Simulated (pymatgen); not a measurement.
# Reading strain from powder lines: Mg₃MnNi₂

Mg₃MnNi₂ (space group Fd3̄m, No. 227), with a = 11.448 Å (computed by DFT). Kinematic patterns for Cu Kα radiation (1.5418 Å), computed for this cell and for copies with all axes scaled by −2.0 % and +1.0 %.

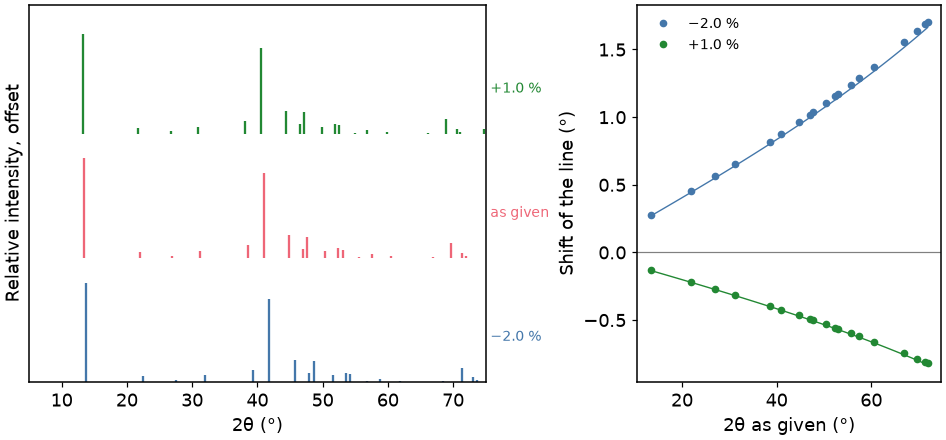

When every axis shrinks by 2.0 %, (111) at 13.40° moves by 0.27° and (662) at 71.90° by 1.70°. Differentiating Bragg's law gives Δ(2θ) = −2 tan θ · Δd/d (the curves on the right), so the same strain shifts lines at high angles most. That's why lattice constants are best taken from them. The structure is taken as given: this run doesn't tell whether it is the form that the compound takes at room conditions.

What the underlying runs cost (pymatgen, X-ray powder pattern, Mg3MnNi2): 3 runs, 1.4 to 1.5 s each, on 1 thread of Arm Neoverse V2, shared host.
